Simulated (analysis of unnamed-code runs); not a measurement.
# Levels of V_P in a monolayer of ZnPS₃

A P vacancy (V_P) in a single layer of ZnPS₃, cut from the C2/m crystal, in a cell of 40 atoms before the defect (PBEsol). Dots mark filled levels, one electron each. Some lines hold two levels or more.

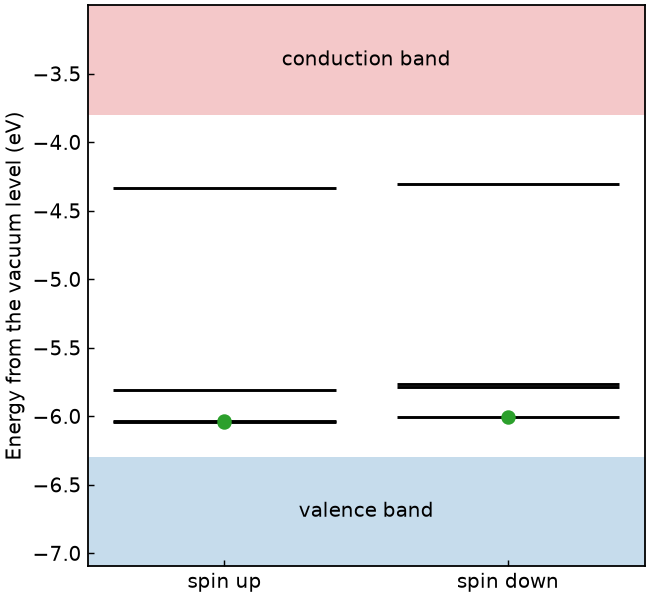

The host's gap runs from 6.30 to 3.80 eV below the vacuum, so it is 2.49 eV wide. PBEsol makes the gap too small as a rule. More than 0.15 eV from its edges the defect has three filled levels, 0.26 eV (spin up), 0.26 eV (spin up) and 0.29 eV (spin down) above the valence edge, and five empty ones, 0.49 eV (spin up), 0.51 eV (spin down), 0.53 eV (spin down), 1.96 eV (spin up) and 1.99 eV (spin down) above the valence edge. With a total moment of 1 μB the two spins have different levels. The neutral defect costs 3.75 eV if P is exchanged with the pure element, which is one end of the range of conditions. Only a total moment of 1 μB was run, so a state with another moment may lie lower. The layer was cut from the bulk crystal; whether it can stand alone isn't tested. These are one-particle levels of the neutral defect at the zone centre; they show where charge could go, not at which Fermi level the charge changes.

Unless a measurement is named, the values are calculated.

Wall times in the study that this comes from, which may hold more runs than are used here (cutoff 420 eV), all on 4 threads of Arm Neoverse V1, shared host:

| run | level | formula | atoms | k-mesh | wall time |
| --- | --- | --- | --- | --- | --- |
| cell relaxation | PBEsol | ZnPS3 | 10 | 7×7×1 | 66 s |
| SCF | PBEsol | ZnPS3 | 40 | 1×1×1 | 6.5 s |
| relaxation of atoms | PBEsol | ZnPS3 | 40 | 1×1×1 | 30 s |
| SCF and bands | PBEsol | ZnPS3 | 10 | 2×2×1 | 17 s |
| relaxation of atoms | PBEsol, spin-polarised | Zn8P7S24 | 39 | 1×1×1 | 4.3 min |
| SCF | PBEsol, spin-polarised | Zn8P7S24 | 39 | 1×1×1 | 2.7 min |
